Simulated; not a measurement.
**Run report: NaIrO₃, single-point calculation**

- system: NaIrO₃ (10 atoms in the cell)
- method: DFT PBEsol, scalar-relativistic, plane waves, PAW, no spin polarisation

The structure derives from a Materials Project entry. It belongs to a series of runs on one base structure; here: the database's cell and atoms. Figures and captions count atoms from 1; the log counts them from 0 in places.

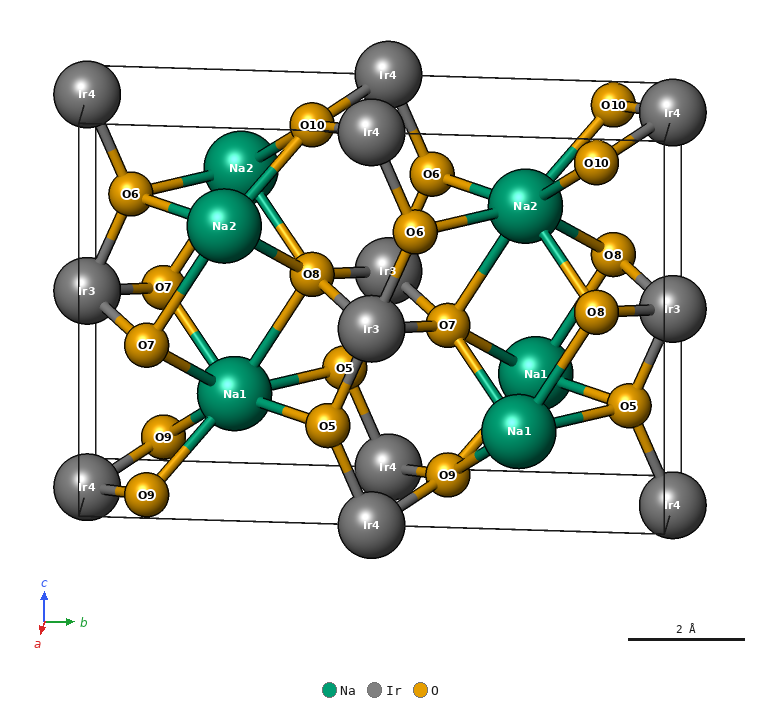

Fig. 1: The input geometry (ball-and-stick view of the cell 2 times as large as that of the calculation, set on its symmetry axes, seen at an oblique angle; atoms are numbered from 1 in the order of the input). An atom can appear more than once, as a periodic image.

### Input file
```yaml
crystal:
  lattice:
    - [1.53854133, -5.0720576313, 0.0]
    - [1.53854133, 5.0720576313, 0.0]
    - [0.0, 0.0, 7.1617379317]
  atoms:
    - { symbol: Na, position: [0.24842421, 0.75157579, 0.25] }
    - { symbol: Na, position: [0.75157579, 0.24842421, 0.75] }
    - { symbol: Ir, position: [0.5, 0.5, 0.5] }
    - { symbol: Ir, position: [0.5, 0.5, 0.0] }
    - { symbol: O, position: [0.57461181, 0.42538819, 0.25] }
    - { symbol: O, position: [0.42538819, 0.57461181, 0.75] }
    - { symbol: O, position: [0.88409153, 0.11590847, 0.44041875] }
    - { symbol: O, position: [0.11590847, 0.88409153, 0.55958125] }
    - { symbol: O, position: [0.88409153, 0.11590847, 0.05958125] }
    - { symbol: O, position: [0.11590847, 0.88409153, 0.94041875] }
basis:
  ecutwfc: 420
kpoints:
  mp_grid: { grid: [12, 12, 6] }
hamiltonian:
  xc: pbesol
scf:
  occupations: { method: gaussian, width: 0.1 }
output:
  forces: true
  stress: true
  eigenvalues: true
  populations: true
```

Run as:
```bash
dft run input.yaml --threads 2 --pin off --max-ram 5120MiB --backend cpu --events-out ev --progress --plain --runs-dir out
```

### Output
```
Engine: dft, aarch64-unknown-linux-gnu
Pseudopotentials: kind: paw
Pseudopotential: Na, paw, valence charge 9, recommended cutoff 420 eV (normal), Na.paw
Pseudopotential: Ir, paw, valence charge 17, recommended cutoff 420 eV (normal), Ir.paw
Pseudopotential: O, paw, valence charge 6, recommended cutoff 420 eV (normal), O.paw
Functional definition: PBEsol
  exchange = pbesol_x
  correlation = pbesol_c
Crystal: 10 atoms, lattice volume = 111.774 Å³
Basis set: ecut = 420 eV, 2171 PW (Γ), exchange–correlation on 72×72×96 points (8 copies of the dense FFT grid, shifted against one another)
Bands: 54, of which v1, the nominal top of the filled ones, is band 44 counted from 1 (43 counted from 0)
Symmetry: 8 space group operations
Space group: Cmcm (ITA 63), of the structure as read, at distance tolerance 4.8e-5 Å
k-points: 172 of 864
Non-local potential: Na, projectors of the file, l = 0: 3, l = 1: 2, l = 2: 1
Non-local potential: Ir, projectors of the file, l = 0: 3, l = 1: 2, l = 2: 2, l = 3: 1
Non-local potential: O, projectors of the file, l = 0: 2, l = 1: 2, l = 2: 1
PAW form: soft (Blöchl's): semilocal exchange-correlation on the pseudo side does not see the compensation charge
PAW frozen core: Na, regenerated for the run's functional, and the local potential with it (the file was generated under x = pbe(κ = 0.804, μ = 0.2195149727645171), c = pbe(β = 0.06672455060314922))
PAW frozen core: Ir, regenerated for the run's functional, and the local potential with it (the file was generated under x = pbe(κ = 0.804, μ = 0.2195149727645171), c = pbe(β = 0.06672455060314922))
PAW frozen core: O, regenerated for the run's functional, and the local potential with it (the file was generated under x = pbe(κ = 0.804, μ = 0.2195149727645171), c = pbe(β = 0.06672455060314922))
PAW one-centre angular grid: Na, 110 points (default); XC on 64 Gauss nodes
PAW one-centre angular grid: Ir, 590 points (default); XC on 64 Gauss nodes
PAW one-centre angular grid: O, 110 points (default); XC on 64 Gauss nodes
Initial density: superposition of atomic densities (neutral atoms: chi_scale 0, normalization atom), corrected by the library's trained network
Initial wavefunctions: pseudopotential atomic-orbital guess
Functional: x = pbesol(κ = 0.804, μ = 0.12345679012345678), c = pbesol(β = 0.046)
SCF iter   1: F=—  HF=-29910.784010 eV  |F-HF|=—  |Δ(HF+E_count)|=         —  Δρ=1.85e-2  dr2=3.16e-1  ethr=1.77e-3  ⟨swp⟩=5.8  Hψ=32766  notcnv=0  defer=210
preconditioner: auto → LDOS  [metal: Δε(μ)=0.009 eV  Ē_g=14.719 eV  σ=0.100 eV  W_gap=0.05  n_scr=28 (ndim 8)  ℏωp=29.0 eV  f_vac=0.049  D(μ)=6.22/eV (n_scr^D=62)  β→1.0]
SCF iter   2: F=—  HF=-29910.735554 eV  |F-HF|=—  |Δ(HF+E_count)|=   4.85e-2  Δρ=8.83e-3  dr2=4.85e-2  ethr=3.59e-4  ⟨swp⟩=2.8  Hψ=18326  notcnv=0  defer=615
SCF iter   3: F=—  HF=-29910.723590 eV  |F-HF|=—  |Δ(HF+E_count)|=   1.20e-2  Δρ=3.76e-3  dr2=1.71e-2  ethr=5.51e-5  ⟨swp⟩=2.2  Hψ=15042  notcnv=0  defer=615
SCF iter   4: F=—  HF=-29910.721641 eV  |F-HF|=—  |Δ(HF+E_count)|=   1.95e-3  Δρ=2.05e-3  dr2=4.76e-3  ethr=1.95e-5  ⟨swp⟩=1.0  Hψ=8673  notcnv=0  defer=615
SCF iter   5: F=—  HF=-29910.720839 eV  |F-HF|=—  |Δ(HF+E_count)|=   8.02e-4  Δρ=3.95e-4  dr2=2.23e-4  ethr=5.41e-6  ⟨swp⟩=2.5  Hψ=12732  notcnv=0  defer=615
SCF iter   6: F=—  HF=-29910.720803 eV  |F-HF|=—  |Δ(HF+E_count)|=   3.65e-5  Δρ=6.45e-5  dr2=4.23e-6  ethr=2.54e-7  ⟨swp⟩=2.1  Hψ=9795  notcnv=0  defer=615
SCF iter   7: F=—  HF=-29910.720690 eV  |F-HF|=—  |Δ(HF+E_count)|=   1.12e-4  Δρ=1.57e-5  dr2=2.38e-7  ethr=4.81e-9  ⟨swp⟩=2.0  Hψ=14545  notcnv=0  defer=615
SCF iter   8: F=-29910.720690 eV  HF=-29910.720690 eV  |F-HF|=1.84e-9  |Δ(HF+E_count)|=   1.88e-8  Δρ=4.14e-6  dr2=1.24e-8  ethr=1.14e-10  ⟨swp⟩=9.6  Hψ=36678  notcnv=0
SCF 1 converged in 8 iterations: F = -29910.720690 eV  dr2 = 1.24e-8
  greatest PAW one-centre occupation: 1.000 electrons in one spin orbital (limit 2), on the Ir atom at site 3 (counted from 0), in its partial waves of l = 0
SCF converged after 8 iterations
Free energy (F): -29910.720690 eV
Harris-Foulkes:  -29910.720690 eV  (|F-HF|=1.84e-9)
Internal energy: -29910.692194 eV  (E = F + TS)
E sigma→0 (E₀):  -29910.706442 eV
Entropy (-TS):   -0.028496 eV (-2.850 meV/atom)
Fermi energy:    9.951074 eV
--- Per-component energies (eV) ---
  E_band       = -966.568190
  E_kinetic    = 2523.303435
  E_local      = -7956.494467  (includes V_loc(G=0)·N_el)
  E_nonlocal   = 673.582844
  E_hartree    = 2900.112021
  E_xc         = -1040.813647
  E_vxc        = -1251.592957  (∫ρ·V_xc dr)
  E_paw        = -19594.530863  (= ΣΔE_a)
  E_vpaw       = -755.599681  (= ΣTr[D̂ρ^β])
  E_aug_tail   = 0.014491  (compensation charges beyond the density's cutoff)
  E_ewald      = -7416.717693
  E_core_change = 0.851685  (= ΣΔE_core)
  E_smearing   = -0.028496  (= −TS)
  E_closure    = -0.000000  (closes the sum)
  Σ components = -29910.720690   (vs F -29910.720690, Δ=0.00e0)
--- Forces (eV/Å), atoms counted from 1 ---
  atom   1  Na     0.00000000    -0.01584803     0.00000000
  atom   2  Na     0.00000000     0.01584803     0.00000000
  atom   3  Ir     0.00000000    -0.00000000    -0.00000000
  atom   4  Ir     0.00000000     0.00000000     0.00000000
  atom   5  O      0.00000000     0.28747427     0.00000000
  atom   6  O      0.00000000    -0.28747427     0.00000000
  atom   7  O      0.00000000    -0.45029898     0.18259337
  atom   8  O      0.00000000     0.45029898    -0.18259337
  atom   9  O      0.00000000    -0.45029898    -0.18259337
  atom  10  O      0.00000000     0.45029898     0.18259337
  max |Σ_I F_I| component: 1.11e-16 eV/Å
--- Stress (GPa, compression-positive) ---
       -3.164496       0.000000       0.000000
        0.000000      -2.169585       0.000000
        0.000000       0.000000      -2.922943
  P = ⅓ Tr σ = -2.7523 GPa (-27.523 kbar)
--- Band table (eV; the first three rows and the last of 172) ---
  k-point 0: bands = ["-83.6229", "-83.6226", "-40.7051", "-40.6774", "-40.4746", "-40.4732", "-40.0949", "-40.0903", "-40.0062", "-40.0042", "-12.1712", "-12.1684", "-12.1570", "-12.1010", "-12.0363", "-12.0333", "-9.8368", "-9.0877", "-8.7144", "-8.2185", "-7.7449", "-7.5229", "1.4427", "2.4911", "2.6625", "2.7590", "2.9149", "3.1241", "5.1084", "5.1416", "5.7032", "5.8803", "6.2706", "6.4294", "6.9399", "6.9841", "7.4806", "7.8296", "7.8386", "7.9951", "8.1113", "8.6827", "8.9576", "10.0411", "10.2663", "10.5482", "13.0771", "14.2471", "14.3259", "14.3411", "14.4989", "17.8016", "18.7154", "19.4214"]
  k-point 1: bands = ["-83.6229", "-83.6226", "-40.7032", "-40.6793", "-40.4745", "-40.4733", "-40.0946", "-40.0906", "-40.0061", "-40.0043", "-12.1705", "-12.1639", "-12.1579", "-12.1058", "-12.0361", "-12.0335", "-9.7874", "-9.1375", "-8.6899", "-8.2637", "-7.7281", "-7.5359", "1.6287", "2.5124", "2.6686", "2.7523", "2.8853", "3.2139", "4.7036", "5.1459", "5.2063", "6.0803", "6.3394", "6.6885", "6.9334", "7.1558", "7.1845", "7.8547", "7.8765", "7.9959", "8.3001", "8.7449", "8.9425", "10.1584", "10.2644", "10.4259", "13.0963", "14.1851", "14.2533", "14.3349", "14.6860", "17.6610", "18.5358", "19.8189"]
  k-point 2: bands = ["-83.6228", "-83.6227", "-40.6982", "-40.6843", "-40.4743", "-40.4736", "-40.0938", "-40.0915", "-40.0057", "-40.0047", "-12.1678", "-12.1605", "-12.1521", "-12.1187", "-12.0355", "-12.0341", "-9.6513", "-9.2746", "-8.6186", "-8.3764", "-7.6833", "-7.5726", "2.1422", "2.5706", "2.6860", "2.7342", "2.8185", "3.4735", "3.8805", "4.4846", "5.3958", "6.0518", "6.3761", "6.9188", "6.9537", "7.1780", "7.2838", "7.4853", "7.9792", "8.0261", "8.8168", "8.9052", "8.9448", "10.0797", "10.2780", "10.3120", "13.1999", "13.8448", "14.2706", "14.3177", "15.2365", "16.9567", "18.8286", "19.8625"]
  k-point 171: bands = ["-83.6227", "-83.6227", "-40.6912", "-40.6912", "-40.4739", "-40.4739", "-40.0939", "-40.0939", "-40.0040", "-40.0040", "-12.1840", "-12.1840", "-12.1287", "-12.1287", "-12.0348", "-12.0348", "-9.3173", "-9.3173", "-8.5615", "-8.5615", "-7.7453", "-7.7453", "2.7499", "2.7499", "2.9194", "2.9194", "3.0489", "3.0489", "3.9552", "3.9552", "5.6909", "5.6909", "6.6038", "6.6038", "6.8084", "6.8084", "7.2211", "7.2211", "7.7888", "7.7888", "8.7778", "8.7778", "9.5623", "9.5623", "10.3491", "10.3491", "13.7566", "13.7566", "14.4289", "14.4289", "17.5347", "17.5347", "17.8890", "17.8890"]
--- Löwdin populations: 10 sites ---
  site symbol       q [e]
     0     Na      8.2698
     1     Na      8.2698
     2     Ir     15.4373
     3     Ir     15.4373
     4      O      6.7009
     5      O      6.7009
     6      O      6.7019
     7      O      6.7019
     8      O      6.7019
     9      O      6.7019
  spilling = 0.004275 (of n_electrons = 88.000000)
```

### File populations.tsv
```
# site	symbol	l	j	q
# orbitals = lowdin
# n_electrons = 88.000000
# spilling = 0.004275
0	Na	0_2S	-	1.988347
0	Na	0_3S	-	0.285048
0	Na	1_2P	-	5.996414
1	Na	0_2S	-	1.988347
1	Na	0_3S	-	0.285048
1	Na	1_2P	-	5.996414
2	Ir	0_5S	-	1.984112
2	Ir	0_6S	-	0.545921
2	Ir	1_5P	-	5.993791
2	Ir	2_5D	-	6.913507
3	Ir	0_5S	-	1.984112
3	Ir	0_6S	-	0.545921
3	Ir	1_5P	-	5.993791
3	Ir	2_5D	-	6.913507
4	O	0_2S	-	1.804708
4	O	1_2P	-	4.896153
5	O	0_2S	-	1.804708
5	O	1_2P	-	4.896153
6	O	0_2S	-	1.826431
6	O	1_2P	-	4.875514
7	O	0_2S	-	1.826431
7	O	1_2P	-	4.875514
8	O	0_2S	-	1.826431
8	O	1_2P	-	4.875514
9	O	0_2S	-	1.826431
9	O	1_2P	-	4.875514
```

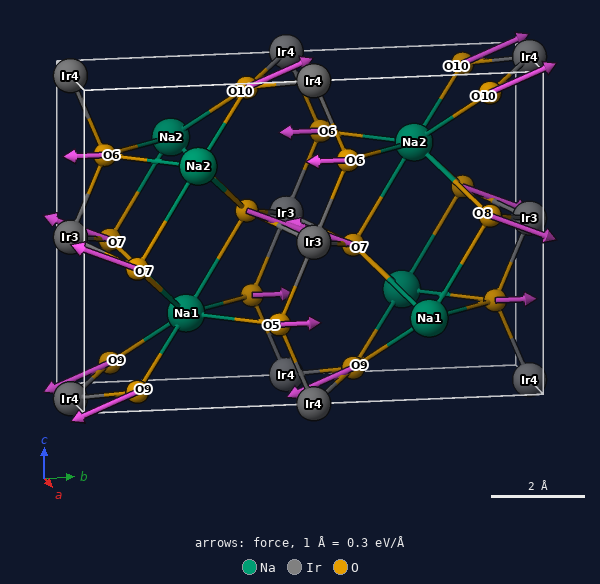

Fig. 2: Forces on the atoms as pink arrows (ball-and-stick view of the cell 2 times as large as that of the calculation, set on its symmetry axes, seen slightly off an axis; atoms are numbered from 1 in the order of the input); the smallest are left out. The largest act on O7, O8, O9, O10 (0.49 eV/Å); O5, O6 (0.29 eV/Å). The geometry is not a stationary point of this energy.

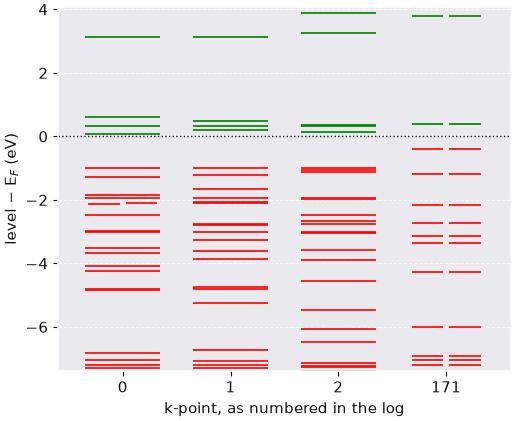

Fig. 3: Kohn–Sham levels near the Fermi level (dotted) at the few k-points that the log prints; levels within 0.02 eV of each other stand side by side. The system is metallic on the full mesh.

### Results in brief

- outcome: converged
- space group (tolerance 0.01 Å): Cmcm (63)
- electrons treated: 88
- free energy: −29910.7207 eV
- Fermi energy: 9.951 eV
- gap on the k-point mesh: none (metallic)
- pressure: −2.75 GPa
- largest force (length of the vector): 0.486 eV/Å
- hardware: 2 threads of Arm Neoverse V1, 24 GiB of memory available, shared host
- wall time: 36 s (CPU time 71 s)
- peak memory: 0.89 GiB

Spin–orbit coupling is left out, which matters for Ir.
